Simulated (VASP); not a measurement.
# Density of states of CoSn

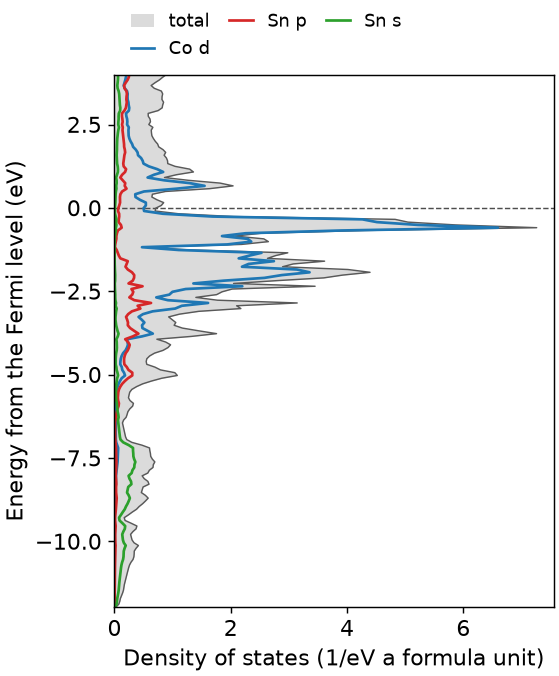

CoSn (space group P6/mmm, No. 191), a = 5.245 Å and c = 4.183 Å. An r²SCAN calculation by VASP (7 × 7 × 4 k-points). The cell was relaxed with r²SCAN. Zero is the Fermi level.

At the Fermi level there are 0.72 states per eV and formula unit; within 0.3 eV of it the states are mostly Co d (about 75 %). That is little beside the 3.1 that the 2 eV below average. By $\gamma = \pi^2 k_B^2 N(E_F)/3$ this means an electronic heat capacity of 1.7 mJ/(mol K²) times the temperature, before electron–phonon coupling raises it. The run allowed for magnetic moments and ended with none. The curves by orbital and the shares of the total count only what lies inside spheres round the atoms; the rest lies between them. The run leaves out spin–orbit coupling, which for Sn splits and shifts bands noticeably.

Measured cost: 3.9 min on 8 MPI ranks of Intel Xeon 6975P-C (Granite Rapids), shared host (VASP, SCF and DOS, r2SCAN, spin-polarised, CoSn, 12 atoms, k-mesh 7×7×4, cutoff 400 eV).
